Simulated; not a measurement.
# Relaxation around S on the O site in ZnO

S on the O site in ZnO, a crystal with space group P6₃mc: charge state −1, in a supercell of 72 atoms whose total spin moment was set to 1 μB. The atoms were relaxed with r²SCAN.

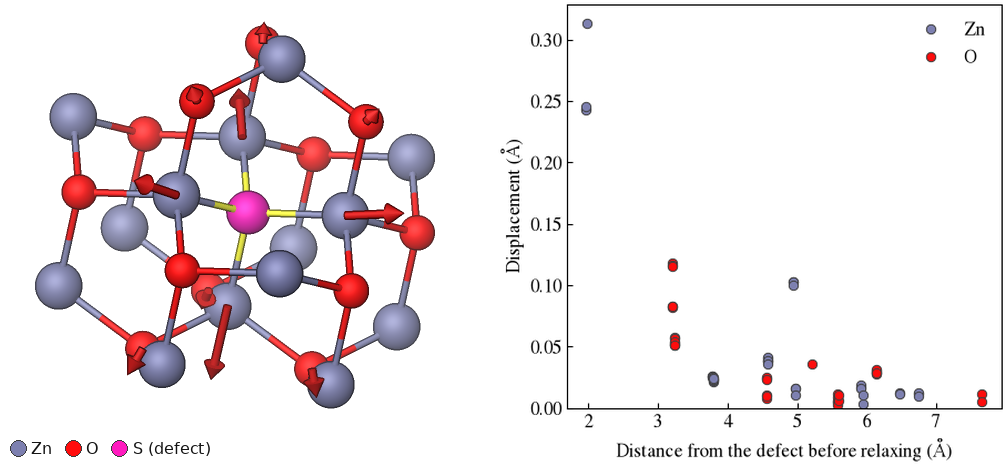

Left: the surroundings of the defect before relaxing, with arrows 5 times as long as the displacements. Right: how far each other atom moves.

The nearest neighbours of the S atom are four Zn. Their distance from it grows from 1.97 to 2.23 Å on average. The largest displacement of another atom is 0.31 Å; beyond 4.9 Å, half the shortest distance between a defect and its periodic image, no atom moves by more than 0.11 Å.

Measured cost: 6.2 min on 4 threads of Arm Neoverse V2, shared host (relaxation of atoms, r2SCAN, spin-polarised, Zn36SO35, 72 atoms, charge -1, k-mesh 1×1×1, cutoff 500 eV).
